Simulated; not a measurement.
# SiPF (triplet): trial inputs and their diagnosis at a displaced geometry (v2)

2 inputs are run for SiPF (triplet) as typed; the log has to tell whether the result can be used and what must change.

Method: the settings change from run to run; program: unnamed code, Gaussian basis.

31 further runs of the same task are left out: 11 for a known fault of the program, 8 that didn't finish, 12 set aside as unsound or not needed.

**1. The system**

The geometry is a PBE0/def2-TZVP stationary point (not a proven minimum) with its atoms shifted at random (size 0.100 Å).

3 atoms, charge 0, spin multiplicity 3.

Atoms are counted from 1 here; the program's logs count them from 0.

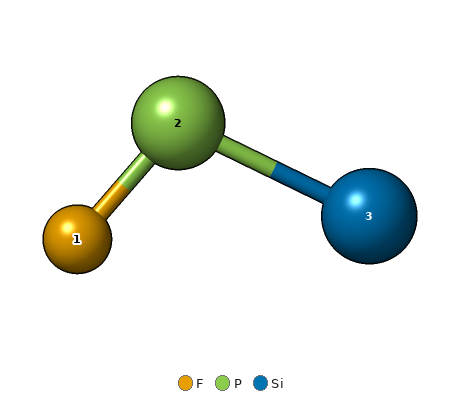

The geometry (fluorine amber, phosphorus green, silicon blue); atoms are numbered from 1 in the order of the file.

Coordinates:

```xyz
3
FPSi
F     0.09718   -0.66897    1.48452
P    -0.06770    0.61409    0.50926
Si    0.00892   -0.22472   -1.56584
```

**2. Input 1**

Input file in.yaml:

```yaml
crystal:
  periodic: [false, false, false]
  atoms:
    - {symbol: F, position_ang: [0.051426, -0.354022, 0.785608]}
    - {symbol: P, position_ang: [-0.035825, 0.324978, 0.269502]}
    - {symbol: Si, position_ang: [0.004722, -0.118920, -0.828641]}
basis:
  gaussian: {orbitals: cc-pVDZ, point_charges: [{charge: 0.50, position_ang: [3.055, 0.362, 0.813]}]}
magnetization: {spin_polarized: false, initial_magnetization: 2}
correlation: {method: sc_nevpt2, electrons: outside_noble_gas, active_space: {window: {electrons: 6, orbitals: 4}, states: [{multiplicity: 3, weights: [1, 1, 1, 1]}], root: 1}}
```

Started as:

```sh
$ dft run in.yaml --threads 1 --pin off --events-out ev --progress --plain --max-ram 2393MiB
```

The program printed:

```text
Functional definition: HF
  name "HF"
  cite "Fock, Z. Phys. 61, 126 (1930) doi:10.1007/BF01340294"
  parent pbe
  exchange = exact_x
  correlation = 0
930 factors; integrals over basis functions are off by at most 1.1e-7 eV
mean field evaluation 1: about -19736.1324 eV, gradient 3.5e1 eV
mean field evaluation 2: about -19736.1711 eV, gradient 3.5e1 eV
mean field evaluation 4: about -19738.1904 eV, gradient 2.6e0 eV
mean field evaluation 8: about -19738.2755 eV, gradient 2.0e-1 eV
mean field -19738.27685752 eV, -725.3682954293 hartree, gradient 8.2e-6 eV, S^2 2.000000; 0 other end points of the search recorded, 0 dependent functions left out
reference -19738.27685752 eV, -725.3682954293 hartree; 20, 18 occupied and 30, 32 virtual orbitals, 930 factors
state -19738.09406749 eV, -725.3615780195 hartree
state -19735.06876982 eV, -725.2504003808 hartree
state -19733.80635609 eV, -725.2040075318 hartree
state -19732.77075306 eV, -725.1659498225 hartree
state -19738.09406749 eV, -725.3615780195 hartree; corrected -19746.71889445 eV, -725.6785345643 hartree
state -19735.06876982 eV, -725.2504003808 hartree; corrected -19743.92372363 eV, -725.5758139313 hartree
state -19733.80635609 eV, -725.2040075318 hartree; corrected -19742.87531401 eV, -725.5372855885 hartree
state -19732.77075306 eV, -725.1659498225 hartree; corrected -19741.85773707 eV, -725.4998903254 hartree
Total energy: -19743.92372363 eV, -725.5758139313 hartree
```

It took 7 s on 1 thread of Intel Xeon at 2.50GHz, shared host.

What is wrong: The run converged, which proves nothing about the input. The coordinates are scaled by the bohr-ångström factor. The shortest distance is 0.86 Å, against 1.62 Å in the geometry of step 1. Its energy belongs to another geometry. Fix: restore the coordinates in ångström.

**3. Input 2**

Input file in.yaml:

```yaml
crystal:
  periodic: [false, false, false]
  atoms:
    - {symbol: F, position_ang: [0.097177, -0.668975, 1.484520]}
    - {symbol: P, position_ang: [-0.067697, 0.614093, 0.509263]}
    - {symbol: Si, position_ang: [0.008923, -0.224717, -1.565837]}
basis:
  gaussian: {orbitals: "6-31G*"}
magnetization: {spin_polarized: false, initial_magnetization: 2}
correlation: {active_space: {window: {electrons: 4, orbitals: 4}, states: [{multiplicity: 3, irrep: 12, weights: [1]}]}}
accuracy: high
```

Launched as before.

The program printed:

```text
Functional definition: HF
  name "HF"
  cite "Fock, Z. Phys. 61, 126 (1930) doi:10.1007/BF01340294"
  parent pbe
  exchange = exact_x
  correlation = 0
the irreps are read with x along [0.011, 0.001, 1.000], y along [0.119, -0.993, 0.000] and z along [0.993, 0.119, -0.011] of the geometry given
964 factors; integrals over basis functions are off by at most 4.0e-9 eV
mean field evaluation 1: about -19834.6782 eV, gradient 2.2e1 eV
mean field evaluation 2: about -19834.7228 eV, gradient 2.2e1 eV
mean field evaluation 4: about -19836.2572 eV, gradient 2.0e0 eV
mean field evaluation 8: about -19836.3202 eV, gradient 5.3e-1 eV
mean field evaluation 16: about -19836.3234 eV, gradient 7.8e-3 eV
mean field evaluation 32: about -19836.3234 eV, gradient 1.1e-6 eV
mean field evaluation 64: about -19836.3234 eV, gradient 4.7e-2 eV
mean field evaluation 96: about -19837.0329 eV, gradient 1.0e0 eV
mean field evaluation 128: about -19837.1071 eV, gradient 1.8e-1 eV
mean field evaluation 160: about -19836.3234 eV, gradient 4.0e-4 eV
mean field -19837.10878915 eV, -729.0003019258 hartree, gradient 6.1e-8 eV, S^2 2.000000; 13 other end points of the search recorded, 0 dependent functions left out
reference -19837.10878915 eV, -729.0003019258 hartree; 20, 18 occupied and 33, 35 virtual orbitals, 964 factors
Error: the irrep 12 is not accepted for these orbitals, which take A', A'', or 1 to 2
```

Run time: 13 s. Hardware: 1 thread of Intel Xeon at 2.50GHz, shared host.

What is wrong: The run stopped with an error. The symmetry label isn't in the molecule's group. Cure: name an irrep that the log lists.

**4. Summary**

```tsv
input	level	ended	cause	time
1	NEVPT2(6,4)/cc-pVDZ	converged	the coordinates are scaled by the bohr-ångström factor	7 s
2	CASSCF(4,4)/6-31G*	stopped by an error	the symmetry label isn't in the molecule's group	13 s
```

1 converged, 1 stopped by an error. The input that converges on a wrong geometry or spin is the dangerous one: no error points at it, so geometry and ⟨S²⟩ have to be checked.
